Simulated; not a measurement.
# NbAs (I4_1md): relaxation of cell and ions in Python

What cell does NbAs (I4_1md) relax to? The task is a relaxation of cell and ions, for NbAs (I4_1md).

Program: the Python package of the program. Level of theory: DFT PBE, plane waves, PAW. These are calculated values, not measurements.

## (1) Starting point

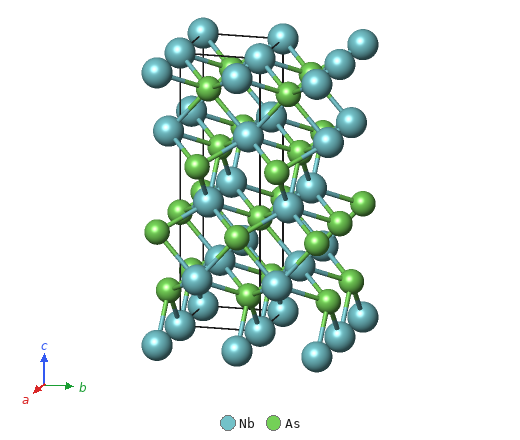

The structure that the script starts from, seen slightly off an axis (niobium teal, arsenic green). 2×2×1 cells are drawn. The cell is the conventional one. Atoms on cell faces are repeated.

No structure file is read: the coordinates are typed or built in the script.

## (2) Script

The input, nbas_vcrelax.py:

```python
# -*- coding: utf-8 -*-
"""Relax cell and ions of NbAs."""

import warnings

import dft
from ase import Atoms
from ase.data import atomic_numbers
from ase.io import write
import matplotlib.pyplot as plt
import numpy as np
import spglib

FUNCTIONAL = "PBE"
CUTOFF_EV = 450
FILLING = "Fermi-Dirac"

def edges_and_angles(cell):
    cell = np.asarray(cell)
    a, b, c = np.linalg.norm(cell, axis=1)
    cosines = cell[1] @ cell[2] / (b * c), cell[0] @ cell[2] / (a * c), cell[0] @ cell[1] / (a * b)
    return (a, b, c, *np.degrees(np.arccos(cosines)))


def main():
    warnings.simplefilter("ignore", dft.DeckWarning)

    structure = (
        dft.Lattice.from_parameters(3.4517, 3.4517, 11.68, alpha=90, beta=90, gamma=90)
        .space_group(109, hermann_mauguin="I41md")
        .atom("Nb", (0.0, 0.0, 0.75))
        .atom("As", (0.0, 0.0, 0.166))
        .primitive()
    )

    # edges free, angles fixed
    setup = structure.calculation()
    setup = setup.functional(FUNCTIONAL)
    setup = setup.basis(CUTOFF_EV).kpoints(12)
    setup = setup.occupations(FILLING, width=100 * dft.meV)
    setup = setup.relax(fix_cell=["angles"])
    setup = setup.density()
    steps = []


    def collect(event):
        if event["event"] == "relax_step":
            steps.append(event["data"])


    out = setup.session().plan().execute(on_event=collect)
    r = out.report
    print("step   energy (eV)     max comp. (eV/A)   P (GPa)  SCF")
    for s in steps:
        print(f"{s['step']:4d} {s['lagrangian_ev']:15.5f} {s['allowed_force_max_ev_ang']:12.4f} {s['pressure_gpa']:10.3f} {s['n_scf']:5d}")

    first, last = steps[0], steps[-1]
    symbols = [site.symbol for site in out.lattice.sites]
    print(f"energy gained {first['lagrangian_ev'] - last['lagrangian_ev']:.4f} eV in {len(steps) - 1} steps")
    for label, vectors in (("before", first["cell_ang"]), ("after", out.lattice.cell_ang)):
        print(label, "a b c (A) {:.4f} {:.4f} {:.4f}  angles {:.2f} {:.2f} {:.2f}".format(*edges_and_angles(vectors)), f" V = {abs(np.linalg.det(vectors)):.3f} A^3")
    print("final stress xx yy zz (GPa, compression positive):", np.round(np.diag(r["stress_gpa"]), 3) + 0.0)

    print("atom   start x y z (A)              end x y z (A)")
    for symbol, a, b in zip(symbols, first["positions_ang"], last["positions_ang"]):
        print(f"{symbol:3s}", " ".join(f"{v:8.4f}" for v in a), "  ", " ".join(f"{v:8.4f}" for v in b))

    fractions = [site.position_frac for site in out.lattice.sites]
    numbers = [atomic_numbers[s] for s in symbols]
    for tolerance in (1e-3, 1e-2, 1e-1):
        print(f"space group at {tolerance} A:", spglib.get_spacegroup((out.lattice.cell_ang, fractions, numbers), symprec=tolerance))

    relaxed = Atoms(symbols, positions=[site.position_ang for site in out.lattice.sites], cell=out.lattice.cell_ang, pbc=True)
    write("relaxed.vasp", relaxed, format="vasp")

    print("%-22s %14.5f eV" % ("F = E - TS", r["free_energy_ev"]))
    print("%-22s %14.5f eV" % ("E", r["internal_energy_ev"]))
    print("%-22s %14.5f eV" % ("Harris-Foulkes", r["harris_foulkes_ev"]))
    print("%-22s %14.5f eV" % ("Fermi level", r["fermi_energy_ev"]))

    field = sum(channel.density_e_per_ang3 for channel in out.density().channels[:2])
    fig, ax = plt.subplots(figsize=(4, 3.4))
    shown = ax.imshow(np.log10(np.clip(field[:, :, 0].T, 1e-3, None)), origin="lower", extent=(0, 1, 0, 1))
    fig.colorbar(shown, label="log10 density (e/A^3)")
    ax.set(xlabel="fraction of grid vector 1", ylabel="fraction of grid vector 2")
    fig.savefig("density_plane.png", dpi=100)
    print(f"plane through the origin: {field[:, :, 0].min():.4f} to {field[:, :, 0].max():.4f} e/A^3")


if __name__ == "__main__":
    main()
```

## (3) What the engine is handed

The engine receives this input:

```yaml
crystal:
  lattice:
    a: 3.4517
    b: 3.4517
    c: 11.68
    alpha: 90.0
    beta: 90.0
    gamma: 90.0
  space_group: 109
  setting:
    hermann_mauguin: I41md
  atoms:
    - { symbol: Nb, position: [0.0, 0.0, 0.75] }
    - { symbol: As, position: [0.0, 0.0, 0.166] }
  reduce_to_primitive: true
basis:
  ecutwfc: 450.0
kpoints:
  mp_grid:
    grid: [12, 12, 12]
hamiltonian:
  xc: pbe
scf:
  occupations:
    method: fermi_dirac
    width: 0.1
relax:
  cell:
    fix: [angles]
output:
  write_density: true
```

## (4) Running it

Started as:

```sh
> python nbas_vcrelax.py
```

Log:

```text
step   energy (eV)     max comp. (eV/A)   P (GPa)  SCF
   1    -18819.59619       0.2942      3.312     7
   2    -18819.60217       0.1156     -3.010     6
   3    -18819.61673       0.0006     -0.158     6
   4    -18819.61680       0.0020     -0.002     6
   5    -18819.61698       0.0020     -0.002     6
energy gained 0.0208 eV in 4 steps
before a b c (A) 6.3295 6.3295 6.3295  angles 148.35 148.35 45.36  V = 69.579 A^3
after a b c (A) 6.3691 6.3691 6.3691  angles 148.35 148.35 45.37  V = 70.904 A^3
final stress xx yy zz (GPa, compression positive): [ 0.002  0.002 -0.008]
atom   start x y z (A)              end x y z (A)
Nb    0.0000   0.0000   8.7600      0.0000   0.0000   8.8018
Nb    0.0000   1.7259   0.0000     -0.0000   1.7368  -0.0128
As    0.0000   0.0000   1.9389      0.0000   0.0000   1.9638
As    0.0000   1.7259   4.8589      0.0000   1.7368   4.9020
space group at 0.001 A: I4_1md (109)
space group at 0.01 A: I4_1md (109)
space group at 0.1 A: I4_1md (109)
F = E - TS               -18819.61698 eV
E                        -18819.58738 eV
Harris-Foulkes           -18819.61698 eV
Fermi level                  15.92828 eV
plane through the origin: 0.0682 to 33.9233 e/A^3
```

It took 1.9 min on 1 thread of Intel Xeon Platinum 8488C (Sapphire Rapids), shared host; peak memory 0.77 GiB.

File relaxed.vasp afterwards:

```text
Nb As
 1.0000000000000000
    -1.7367971931179111    1.7367971931179120    5.8764406156691953
     1.7367971931179120   -1.7367971931179111    5.8764406156691953
     1.7367971931179111    1.7367971931179111   -5.8764406156691953
 Nb  As
   2   2
Cartesian
  0.0000000000000007  0.0000000000000007  8.8018357436401313
 -0.0000000000000000  1.7367971931179116 -0.0128251798636621
  0.0000000000000002  0.0000000000000002  1.9638034642658353
  0.0000000000000004  1.7367971931179118  4.9020237721004341
```

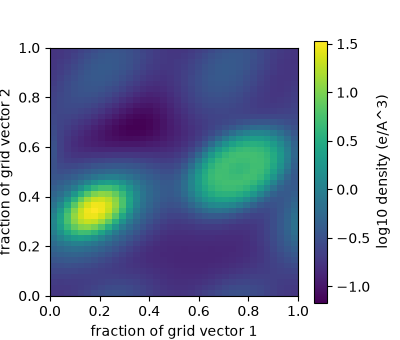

The script's own figure, density_plane.png.

## (5) What the engine kept of the run

The report of the run holds:

| item | value |
| --- | --- |
| SCF cycles in all | 31 |
| k-points solved | 163 |
| plane waves | 1521 |
| bands | 34 |
| valence electrons | 56 |
| free energy (eV) | -18819.61698 |
| Fermi level (eV) | 15.928 |
| lowest empty less highest filled level on the mesh, by band count (eV) | -0.010 |
| pressure (GPa; positive when compressed) | 0.00 |

## (6) The relaxation, step by step

The steps of the relaxation:

```csv
step,E - E(step 1) (eV/cell),largest force component (eV/Å),pressure (GPa),volume (Å³)
1,0.0000,0.2942,3.31,69.58
2,-0.0060,0.1156,-3.01,72.26
3,-0.0205,0.0006,-0.16,70.96
4,-0.0206,0.0020,0.00,70.90
5,-0.0208,0.0020,0.00,70.90
```

Step 1 is the start. Step 5 repeats the geometry before it on a plane-wave basis chosen anew for that cell, so its energy need not be comparable with the rows above.

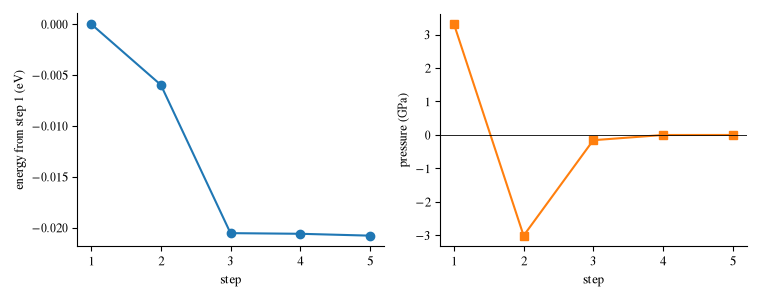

Energy and pressure along the relaxation.

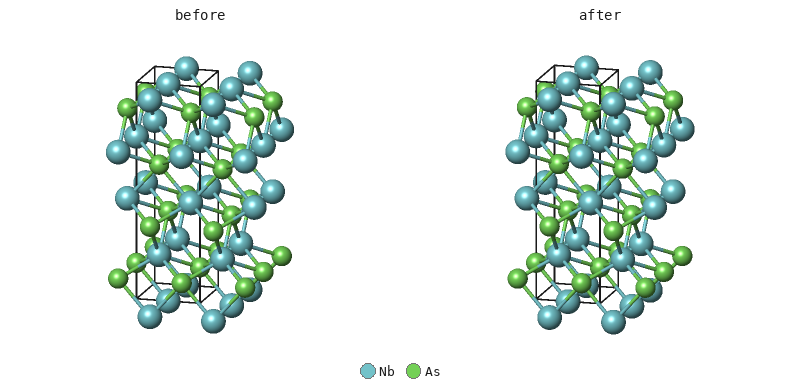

The structure before (left) and after (right) the relaxation, drawn at the same scale. The change is too small to see at this scale.

Lengths and angles in the start's conventional setting:

|  | before | after | change |
| --- | --- | --- | --- |
| a (Å) | 3.452 | 3.474 | +0.6 % |
| b (Å) | 3.452 | 3.474 | +0.6 % |
| c (Å) | 11.680 | 11.753 | +0.6 % |
| volume (Å³/atom) | 17.39 | 17.73 | +1.9 % |
| shortest distance (Å) | 2.596 | 2.631 | +1.4 % |
| space group (0.01 Å) | I4_1md | I4_1md | same |

The run keeps the 8 symmetry operations of the start, so it could not have lowered the symmetry.

## (7) Summary of results

| quantity | value |
| --- | --- |
| free energy | -18819.6170 eV (-4704.9042 eV/atom) |
| moves of the relaxation | 3 |
| energy gained (ahead of the last change of basis) | 5.2 meV/atom |
| last largest force component | 0.0020 eV/Å |
| relaxed conventional cell | a = 3.474 Å, b = 3.474 Å, c = 11.753 Å, α = 90.00°, β = 90.00°, γ = 90.00° |
| space group at the end | I4_1md |

**Reading.** Over 3 moves the cell grew by 1.9 % in volume, and the space group stayed I4_1md. Only differences from the Fermi energy are physical; the zero of the scale is a convention. Energies along a relaxation are free energies. Rows at an unchanged volume are solved on a plane-wave basis chosen afresh for that cell, so the energy jumps there and such rows are no steps of the walk. Edges and angles that the script prints are those of the cell as typed, here a primitive one. Densities and potentials on the grid are those of the valence electrons, and inside the cores they hang on the potentials used.
